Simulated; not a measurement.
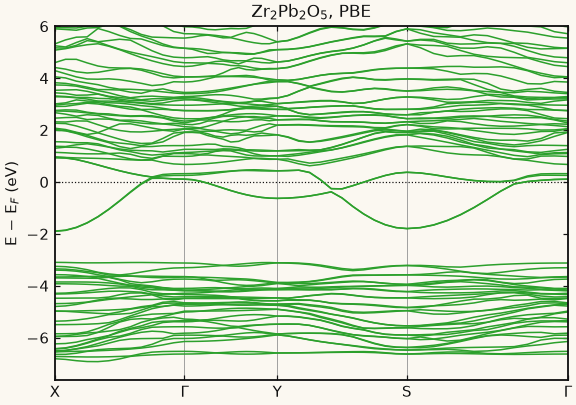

Band structure. Energies are counted from the Fermi level.

Structure: a (111) slab cut from ZrPbO₃ (Amm2), of composition Zr₂Pb₂O₅ (not the bulk's), ended by ZrPbO planes, 18 atoms in the cell.

Method: DFT PBE, scalar-relativistic, plane waves, PAW, no spin polarisation, 6×5×1 k mesh, Gaussian smearing of 0.05 eV.

**Metal, semiconductor or insulator?**

A metal: 4 bands cross the Fermi level along this path.

**Which levels at Γ lie nearest to the Fermi level?**

At Γ the nearest levels lie 3.12 eV below and 0.10 eV above the Fermi level.

**On which lines of the path do bands cross the Fermi level?**

Bands cross the Fermi level on every line of the path.

Spin-orbit coupling is left out, which matters for Pb.

Run time: a run of the PBE single point behind this (18 atoms in its input) took 5.6 min (wall time) on 4 threads of Arm Neoverse V1, with a peak memory of 3.4 GiB. The host was shared, and the program was a development build.
